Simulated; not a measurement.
# Zn: a two-dimensional strain map, part 2 of 3

The task, for Zn: strain the cell in the xy plane and along z independently.

DFT PBEsol, scalar-relativistic, plane waves, PAW. The steps go on from the part before.

## 10. Point p = 0.080, q = -0.080

input.yaml

```yaml
crystal:
  lattice:
    - [2.8779818974, 0.0, 0.0]
    - [-1.4389909487, 2.4924054348, 0.0]
    - [0.0, 0.0, 4.550964]
  atoms:
    - { symbol: Zn, position: [0.3333333333, 0.6666666667, 0.25] }
    - { symbol: Zn, position: [0.6666666667, 0.3333333333, 0.75] }
basis:
  ecutwfc: 420
kpoints:
  mp_grid: { grid: [24, 24, 10] }
hamiltonian:
  xc: pbesol
scf:
  occupations: { method: gaussian, width: 0.15 }
output:
  forces: true
  stress: true
  eigenvalues: true
```

Command:

```
dft run input.yaml --threads 1 --pin off --max-ram 2560MiB --backend cpu --events-out ev --progress --plain --runs-dir out
```

The program printed (excerpt; [...] marks lines left out):

```text
[...]
SCF converged after 6 iterations
Free energy (F): -6561.625229 eV
[...]
E sigma→0 (E₀):  -6561.621476 eV
Entropy (-TS):   -0.007508 eV (-3.754 meV/atom)
Fermi energy:    9.934949 eV
[...]
--- Forces (eV/Å), atoms counted from 1 ---
  atom   1  Zn     0.00000000     0.00000000     0.00000000
  atom   2  Zn     0.00000000    -0.00000000    -0.00000000
[...]
--- Stress (GPa, compression-positive) ---
       -9.356911      -0.000000       0.000000
       -0.000000      -9.356911       0.000000
        0.000000       0.000000      -9.044951
  P = ⅓ Tr σ = -9.2529 GPa (-92.529 kbar)
--- Band table (eV; the first three rows and the last of 366) ---
  k-point 0: bands = ["-0.0002", "1.7911", "2.4335", "2.4335", "2.4428", "2.5175", "2.5175", "2.5815", "2.5815", "2.9455", "2.9455", "7.3904", "8.7295", "23.3248", "23.3248", "25.3304"]
[...]
```

It took 9.9 s on 1 thread of Arm Neoverse V1, shared host; peak memory 0.42 GiB.

## 11. At p = 0.080, q = 0.000

input.yaml, as its differences from that of step 10:

```diff
@@ -4,3 +4,3 @@
     - [-1.4389909487, 2.4924054348, 0.0]
-    - [0.0, 0.0, 4.550964]
+    - [0.0, 0.0, 4.9467]
   atoms:
@@ -20 +20,5 @@
   eigenvalues: true
+  write_density: true
+  write_potential: true
+  elf: true
+  volumetric_format: npy
```

Command:

```
dft run input.yaml --threads 1 --pin off --max-ram 2560MiB --backend cpu --events-out ev --progress --plain --runs-dir out
```

The program printed (excerpt; [...] marks lines left out):

```text
[...]
SCF converged after 6 iterations
Free energy (F): -6561.456882 eV
[...]
E sigma→0 (E₀):  -6561.453205 eV
Entropy (-TS):   -0.007355 eV (-3.677 meV/atom)
Fermi energy:    8.729514 eV
[...]
--- Forces (eV/Å), atoms counted from 1 ---
  atom   1  Zn     0.00000000    -0.00000000     0.00000000
  atom   2  Zn    -0.00000000     0.00000000     0.00000000
[...]
--- Stress (GPa, compression-positive) ---
      -12.105472      -0.000000       0.000000
       -0.000000     -12.105472       0.000000
        0.000000       0.000000      -9.953042
  P = ⅓ Tr σ = -11.3880 GPa (-113.880 kbar)
--- Band table (eV; the first three rows and the last of 366) ---
  k-point 0: bands = ["-0.5082", "0.9014", "1.3873", "1.4827", "1.4827", "1.5341", "1.5341", "1.6889", "1.6889", "1.9130", "1.9130", "6.1365", "6.4713", "22.7914", "22.7914", "23.3093"]
[...]
```

Run time: 15 s. Hardware: 1 thread of Arm Neoverse V1, shared host; peak memory 0.42 GiB.

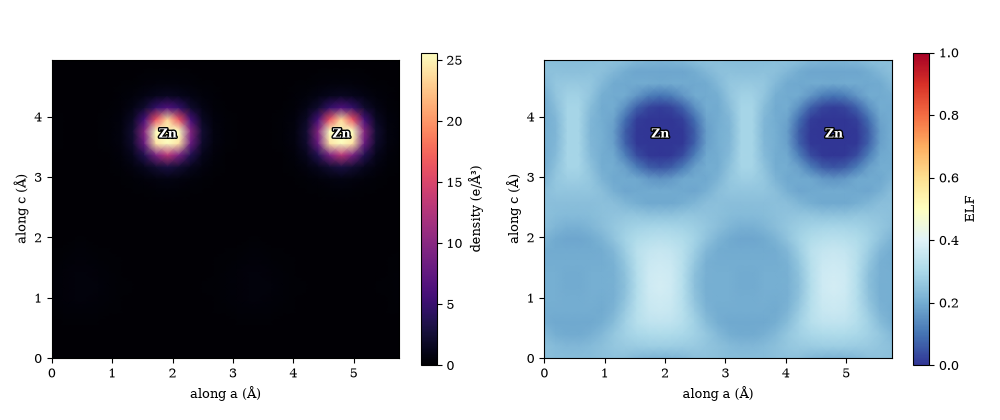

Density (left) and ELF (right) in a lattice plane of the grid's cell (edges 2.88 and 4.95 Å, at 0.333 of the third edge), which holds Zn. Only atoms in the plane are labelled; the density scale stops at 25.61 e/Å³. Both are smooth fields of the valence electrons: close to the nuclei they are not physical.

## 12. At p = 0.080, q = 0.080

input.yaml, as its differences from that of step 11:

```diff
@@ -4,3 +4,3 @@
     - [-1.4389909487, 2.4924054348, 0.0]
-    - [0.0, 0.0, 4.9467]
+    - [0.0, 0.0, 5.342436]
   atoms:
@@ -20,5 +20 @@
   eigenvalues: true
-  write_density: true
-  write_potential: true
-  elf: true
-  volumetric_format: npy
```

Command:

```
dft run input.yaml --threads 1 --pin off --max-ram 2560MiB --backend cpu --events-out ev --progress --plain --runs-dir out
```

The program printed (excerpt; [...] marks lines left out):

```text
[...]
SCF converged after 7 iterations
Free energy (F): -6561.282443 eV
[...]
E sigma→0 (E₀):  -6561.278618 eV
Entropy (-TS):   -0.007651 eV (-3.825 meV/atom)
Fermi energy:    7.751795 eV
[...]
--- Forces (eV/Å), atoms counted from 1 ---
  atom   1  Zn     0.00000000     0.00000000     0.00000000
  atom   2  Zn     0.00000000    -0.00000000    -0.00000000
[...]
--- Stress (GPa, compression-positive) ---
      -13.522469      -0.000000       0.000000
       -0.000000     -13.522469       0.000000
        0.000000       0.000000      -9.433270
  P = ⅓ Tr σ = -12.1594 GPa (-121.594 kbar)
--- Band table (eV; the first three rows and the last of 366) ---
  k-point 0: bands = ["-0.9557", "0.0867", "0.4897", "0.6362", "0.6362", "0.6670", "0.6670", "0.8773", "0.8773", "1.0125", "1.0125", "4.6471", "5.1830", "19.3671", "22.3220", "22.3220"]
[...]
```

It took 14 s on 1 thread of Arm Neoverse V1, shared host; peak memory 0.45 GiB.

## 13. At p = -0.080, q = -0.040

input.yaml, as its differences from that of step 12:

```diff
@@ -2,5 +2,5 @@
   lattice:
-    - [2.8779818974, 0.0, 0.0]
-    - [-1.4389909487, 2.4924054348, 0.0]
-    - [0.0, 0.0, 5.342436]
+    - [2.4516142089, 0.0, 0.0]
+    - [-1.2258071045, 2.1231601852, 0.0]
+    - [0.0, 0.0, 4.748832]
   atoms:
```

Command:

```
dft run input.yaml --threads 1 --pin off --max-ram 2560MiB --backend cpu --events-out ev --progress --plain --runs-dir out
```

The program printed (excerpt; [...] marks lines left out):

```text
[...]
SCF converged after 6 iterations
Free energy (F): -6561.587521 eV
[...]
E sigma→0 (E₀):  -6561.585830 eV
Entropy (-TS):   -0.003382 eV (-1.691 meV/atom)
Fermi energy:    14.143642 eV
[...]
--- Forces (eV/Å), atoms counted from 1 ---
  atom   1  Zn    -0.00000000     0.00000000     0.00000000
  atom   2  Zn     0.00000000    -0.00000000     0.00000000
[...]
--- Stress (GPa, compression-positive) ---
       24.974608       0.000000       0.000000
       -0.000000      24.974608       0.000000
        0.000000       0.000000      11.262880
  P = ⅓ Tr σ = 20.4040 GPa (204.040 kbar)
--- Band table (eV; the first three rows and the last of 366) ---
  k-point 0: bands = ["2.0996", "4.5039", "5.6135", "6.0272", "6.0272", "6.0893", "6.0893", "6.6717", "6.6717", "6.9195", "6.9195", "9.3052", "10.9909", "28.1322", "32.3735", "35.3359"]
[...]
```

It took 10 s on 1 thread of Arm Neoverse V1, shared host; peak memory 0.4 GiB.

## 14. Point p = -0.080, q = 0.040

input.yaml, as its differences from that of step 13:

```diff
@@ -4,3 +4,3 @@
     - [-1.2258071045, 2.1231601852, 0.0]
-    - [0.0, 0.0, 4.748832]
+    - [0.0, 0.0, 5.144568]
   atoms:
```

Command:

```
dft run input.yaml --threads 1 --pin off --max-ram 2560MiB --backend cpu --events-out ev --progress --plain --runs-dir out
```

The program printed (excerpt; [...] marks lines left out):

```text
[...]
SCF converged after 6 iterations
Free energy (F): -6561.660207 eV
[...]
E sigma→0 (E₀):  -6561.657631 eV
Entropy (-TS):   -0.005152 eV (-2.576 meV/atom)
Fermi energy:    12.700337 eV
[...]
--- Forces (eV/Å), atoms counted from 1 ---
  atom   1  Zn    -0.00000000     0.00000000     0.00000000
  atom   2  Zn     0.00000000    -0.00000000     0.00000000
[...]
--- Stress (GPa, compression-positive) ---
       17.400883      -0.000000       0.000000
        0.000000      17.400883       0.000000
        0.000000       0.000000       2.242968
  P = ⅓ Tr σ = 12.3482 GPa (123.482 kbar)
--- Band table (eV; the first three rows and the last of 366) ---
  k-point 0: bands = ["1.3499", "3.2490", "4.3379", "4.7814", "4.7814", "4.8154", "4.8154", "5.4772", "5.4772", "5.6145", "5.6145", "8.0469", "8.6141", "23.4395", "27.8677", "34.3990"]
[...]
```

Wall time 8.6 s (1 thread of Arm Neoverse V1, shared host); peak memory 0.4 GiB.

## 15. p = -0.040, q = -0.080

input.yaml, as its differences from that of step 14:

```diff
@@ -2,5 +2,5 @@
   lattice:
-    - [2.4516142089, 0.0, 0.0]
-    - [-1.2258071045, 2.1231601852, 0.0]
-    - [0.0, 0.0, 5.144568]
+    - [2.5582061311, 0.0, 0.0]
+    - [-1.2791030655, 2.2154714976, 0.0]
+    - [0.0, 0.0, 4.550964]
   atoms:
```

Command:

```
dft run input.yaml --threads 1 --pin off --max-ram 2560MiB --backend cpu --events-out ev --progress --plain --runs-dir out
```

The program printed (excerpt; [...] marks lines left out):

```text
[...]
SCF converged after 6 iterations
Free energy (F): -6561.742840 eV
[...]
E sigma→0 (E₀):  -6561.740340 eV
Entropy (-TS):   -0.005000 eV (-2.500 meV/atom)
Fermi energy:    13.654611 eV
[...]
--- Forces (eV/Å), atoms counted from 1 ---
  atom   1  Zn    -0.00000000     0.00000000     0.00000000
  atom   2  Zn     0.00000000    -0.00000000    -0.00000000
[...]
--- Stress (GPa, compression-positive) ---
       10.791222      -0.000000       0.000000
        0.000000      10.791222       0.000000
        0.000000       0.000000       8.321234
  P = ⅓ Tr σ = 9.9679 GPa (99.679 kbar)
--- Band table (eV; the first three rows and the last of 366) ---
  k-point 0: bands = ["1.7458", "4.2382", "5.2331", "5.4686", "5.4686", "5.5543", "5.5543", "5.9125", "5.9125", "6.2585", "6.2585", "9.2597", "11.2419", "30.1842", "32.1441", "32.1441"]
[...]
```

Wall time 8.1 s (1 thread of Arm Neoverse V1, shared host); peak memory 0.4 GiB.

## 16. Point p = -0.040, q = 0.000

input.yaml, as its differences from that of step 15:

```diff
@@ -4,3 +4,3 @@
     - [-1.2791030655, 2.2154714976, 0.0]
-    - [0.0, 0.0, 4.550964]
+    - [0.0, 0.0, 4.9467]
   atoms:
```

Command:

```
dft run input.yaml --threads 1 --pin off --max-ram 2560MiB --backend cpu --events-out ev --progress --plain --runs-dir out
```

The program printed (excerpt; [...] marks lines left out):

```text
[...]
SCF converged after 6 iterations
Free energy (F): -6561.804749 eV
[...]
E sigma→0 (E₀):  -6561.803109 eV
Entropy (-TS):   -0.003280 eV (-1.640 meV/atom)
Fermi energy:    12.003705 eV
[...]
--- Forces (eV/Å), atoms counted from 1 ---
  atom   1  Zn     0.00000000    -0.00000000     0.00000000
  atom   2  Zn    -0.00000000     0.00000000     0.00000000
[...]
--- Stress (GPa, compression-positive) ---
        3.692815      -0.000000       0.000000
        0.000000       3.692815       0.000000
        0.000000       0.000000       0.089862
  P = ⅓ Tr σ = 2.4918 GPa (24.918 kbar)
--- Band table (eV; the first three rows and the last of 366) ---
  k-point 0: bands = ["1.0402", "3.0574", "3.9341", "4.2591", "4.2591", "4.3077", "4.3077", "4.7673", "4.7673", "4.9659", "4.9659", "7.8755", "8.7127", "24.9821", "28.9233", "31.4382"]
[...]
```

It took 11 s on 1 thread of Arm Neoverse V1, shared host; peak memory 0.41 GiB.

## 17. At p = -0.040, q = 0.080

input.yaml, as its differences from that of step 16:

```diff
@@ -4,3 +4,3 @@
     - [-1.2791030655, 2.2154714976, 0.0]
-    - [0.0, 0.0, 4.9467]
+    - [0.0, 0.0, 5.342436]
   atoms:
```

Command:

```
dft run input.yaml --threads 1 --pin off --max-ram 2560MiB --backend cpu --events-out ev --progress --plain --runs-dir out
```

The program printed (excerpt; [...] marks lines left out):

```text
[...]
SCF converged after 6 iterations
Free energy (F): -6561.766217 eV
[...]
E sigma→0 (E₀):  -6561.763308 eV
Entropy (-TS):   -0.005818 eV (-2.909 meV/atom)
Fermi energy:    10.789161 eV
[...]
--- Forces (eV/Å), atoms counted from 1 ---
  atom   1  Zn     0.00000000     0.00000000     0.00000000
  atom   2  Zn     0.00000000    -0.00000000    -0.00000000
[...]
--- Stress (GPa, compression-positive) ---
       -0.144563      -0.000000       0.000000
       -0.000000      -0.144563       0.000000
        0.000000       0.000000      -4.137728
  P = ⅓ Tr σ = -1.4756 GPa (-14.756 kbar)
--- Band table (eV; the first three rows and the last of 366) ---
  k-point 0: bands = ["0.4068", "1.9781", "2.8452", "3.1852", "3.1852", "3.2124", "3.2124", "3.7313", "3.7313", "3.8433", "3.8433", "6.6665", "6.8142", "20.8535", "24.9364", "30.8228"]
[...]
```

Wall time 9.2 s (1 thread of Arm Neoverse V1, shared host); peak memory 0.41 GiB.

## 18. p = 0.000, q = -0.040

input.yaml, as its differences from that of step 17:

```diff
@@ -2,5 +2,5 @@
   lattice:
-    - [2.5582061311, 0.0, 0.0]
-    - [-1.2791030655, 2.2154714976, 0.0]
-    - [0.0, 0.0, 5.342436]
+    - [2.6647980532, 0.0, 0.0]
+    - [-1.3323990266, 2.30778281, 0.0]
+    - [0.0, 0.0, 4.748832]
   atoms:
```

Command:

```
dft run input.yaml --threads 1 --pin off --max-ram 2560MiB --backend cpu --events-out ev --progress --plain --runs-dir out
```

The program printed (excerpt; [...] marks lines left out):

```text
Warning: RAYON_NUM_THREADS=1 ignored (pool sized by the plan → 1); use --threads N
[...]
[... 3 set-up lines as earlier in the session ...]
[...]
Crystal: 2 atoms, lattice volume = 29.204 Å³
Basis set: ecut = 420 eV, 561 PW (Γ), exchange–correlation on 36×36×64 points (8 copies of the dense FFT grid, shifted against one another)
[...]
  atom   2  Zn     0.00000000    -0.00000000     0.00000000
[...]
--- Stress (GPa, compression-positive) ---
       -3.654151       0.000000       0.000000
        0.000000      -3.654151       0.000000
        0.000000       0.000000      -2.339796
  P = ⅓ Tr σ = -3.2160 GPa (-32.160 kbar)
--- Band table (eV; the first three rows and the last of 366) ---
  k-point 0: bands = ["0.7579", "2.8186", "3.5855", "3.7773", "3.7773", "3.8435", "3.8435", "4.1310", "4.1310", "4.4052", "4.4052", "7.8371", "8.9887", "26.8081", "28.4904", "28.4904"]
[...]
```

Wall time 8.6 s (1 thread of Arm Neoverse V1, shared host); peak memory 0.41 GiB.

## 19. p = 0.000, q = 0.040

input.yaml, as its differences from that of step 18:

```diff
@@ -4,3 +4,3 @@
     - [-1.3323990266, 2.30778281, 0.0]
-    - [0.0, 0.0, 4.748832]
+    - [0.0, 0.0, 5.144568]
   atoms:
```

Command:

```
dft run input.yaml --threads 1 --pin off --max-ram 2560MiB --backend cpu --events-out ev --progress --plain --runs-dir out
```

The program printed (excerpt; [...] marks lines left out):

```text
Warning: RAYON_NUM_THREADS=1 ignored (pool sized by the plan → 1); use --threads N
[...]
[... 3 set-up lines as earlier in the session ...]
[...]
Crystal: 2 atoms, lattice volume = 31.638 Å³
Basis set: ecut = 420 eV, 647 PW (Γ), exchange–correlation on 36×36×72 points (8 copies of the dense FFT grid, shifted against one another)
[...]
  atom   2  Zn     0.00000000    -0.00000000     0.00000000
[...]
--- Stress (GPa, compression-positive) ---
       -7.506553       0.000000       0.000000
       -0.000000      -7.506553       0.000000
        0.000000       0.000000      -5.673910
  P = ⅓ Tr σ = -6.8957 GPa (-68.957 kbar)
--- Band table (eV; the first three rows and the last of 366) ---
  k-point 0: bands = ["0.1662", "1.7957", "2.4743", "2.7294", "2.7294", "2.7676", "2.7676", "3.1311", "3.1311", "3.2909", "3.2909", "6.6729", "6.8068", "22.2309", "25.9478", "27.8917"]
[...]
```

It took 9.5 s on 1 thread of Arm Neoverse V1, shared host; peak memory 0.42 GiB.

## 20. At p = 0.040, q = -0.080

input.yaml, as its differences from that of step 19:

```diff
@@ -2,5 +2,5 @@
   lattice:
-    - [2.6647980532, 0.0, 0.0]
-    - [-1.3323990266, 2.30778281, 0.0]
-    - [0.0, 0.0, 5.144568]
+    - [2.7713899753, 0.0, 0.0]
+    - [-1.3856949877, 2.4000941224, 0.0]
+    - [0.0, 0.0, 4.550964]
   atoms:
```

Command:

```
dft run input.yaml --threads 1 --pin off --max-ram 2560MiB --backend cpu --events-out ev --progress --plain --runs-dir out
```

The program printed (excerpt; [...] marks lines left out):

```text
[...]
SCF converged after 6 iterations
Free energy (F): -6561.747051 eV
[...]
E sigma→0 (E₀):  -6561.743939 eV
Entropy (-TS):   -0.006223 eV (-3.112 meV/atom)
Fermi energy:    11.026331 eV
[...]
--- Forces (eV/Å), atoms counted from 1 ---
  atom   1  Zn     0.00000000    -0.00000000     0.00000000
  atom   2  Zn     0.00000000     0.00000000    -0.00000000
[...]
--- Stress (GPa, compression-positive) ---
       -6.670240       0.000000      -0.000000
        0.000000      -6.670240       0.000000
       -0.000000       0.000000      -4.700620
  P = ⅓ Tr σ = -6.0137 GPa (-60.137 kbar)
--- Band table (eV; the first three rows and the last of 366) ---
  k-point 0: bands = ["0.5069", "2.5521", "3.2928", "3.3451", "3.3451", "3.4310", "3.4310", "3.5675", "3.5675", "3.9299", "3.9299", "7.9333", "9.4416", "25.9019", "25.9019", "27.8264"]
[...]
```

Wall time 9.7 s (1 thread of Arm Neoverse V1, shared host); peak memory 0.41 GiB.

## 21. At p = 0.040, q = 0.000

input.yaml, as its differences from that of step 20:

```diff
@@ -4,3 +4,3 @@
     - [-1.3856949877, 2.4000941224, 0.0]
-    - [0.0, 0.0, 4.550964]
+    - [0.0, 0.0, 4.9467]
   atoms:
```

Command:

```
dft run input.yaml --threads 1 --pin off --max-ram 2560MiB --backend cpu --events-out ev --progress --plain --runs-dir out
```

The program printed (excerpt; [...] marks lines left out):

```text
[...]
SCF converged after 6 iterations
Free energy (F): -6561.639955 eV
[...]
E sigma→0 (E₀):  -6561.636447 eV
Entropy (-TS):   -0.007016 eV (-3.508 meV/atom)
Fermi energy:    9.781951 eV
[...]
--- Forces (eV/Å), atoms counted from 1 ---
  atom   1  Zn    -0.00000000     0.00000000    -0.00000000
  atom   2  Zn     0.00000000    -0.00000000     0.00000000
[...]
--- Stress (GPa, compression-positive) ---
      -10.406014      -0.000000      -0.000000
       -0.000000     -10.406014      -0.000000
       -0.000000      -0.000000      -7.649365
  P = ⅓ Tr σ = -9.4871 GPa (-94.871 kbar)
--- Band table (eV; the first three rows and the last of 366) ---
  k-point 0: bands = ["-0.0586", "1.5778", "2.1602", "2.3164", "2.3164", "2.3677", "2.3677", "2.5992", "2.5992", "2.8175", "2.8175", "6.6409", "7.1006", "23.8368", "25.3163", "25.3163"]
[...]
```

Wall time 10 s (1 thread of Arm Neoverse V1, shared host); peak memory 0.42 GiB.

(Continued in part 3 of 3.)
